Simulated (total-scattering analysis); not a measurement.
# Isotope substitution in disordered 51SiO₂–14Al₂O₃–34ZnO (mol %)

600 atoms of disordered 51SiO₂–14Al₂O₃–34ZnO (mol %) at 1800 K were simulated by classical molecular dynamics, Morse and Coulomb pair potential with partial charges (Pedone, Malavasi, Menziani, Cormack and Segre, J. Phys. Chem. B 110, 11780 (2006)). The density is 3.22 g/cm³. All curves are averages over 8.0 ps. How it was made: 600 atoms placed at random at 2.97 g/cm³, melted at 4000 K for 8 ps, cooled at 150 K/ps. F(Q) was worked out twice from the same atoms, with all Zn as ⁶⁷Zn and as ⁶⁴Zn.

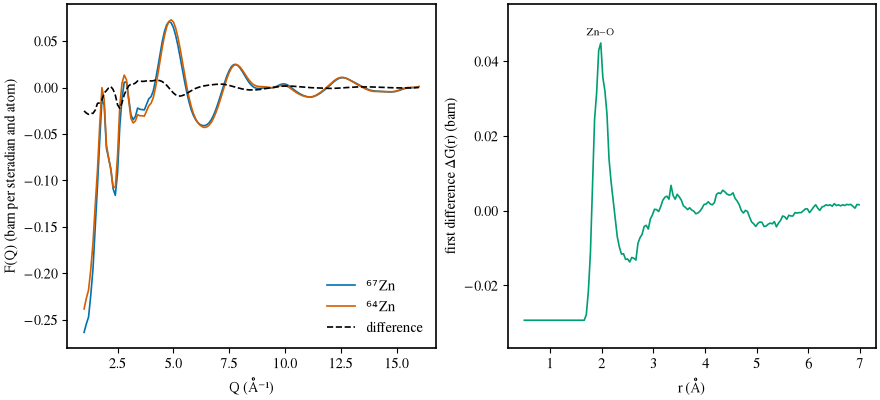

⁶⁷Zn scatters neutrons with a length of 7.58 fm, ⁶⁴Zn with 5.23 fm. All other atoms scatter as before, so in the difference of the two F(Q) every pair without Zn cancels. What is left weighs Zn–O with 66 %, Zn–Zn with 14 %, Zn–Si with 14 % and Al–Zn with 6 %. The right panel shows the same difference by distance, taken straight from the pair functions: a peak at 1.97 Å for Zn–O.

Measured cost: 74 s on 1 thread of Arm Neoverse V2, shared host (LAMMPS, dynamics of 30437 steps in all, Al58Zn70Si105O367, 600 atoms).
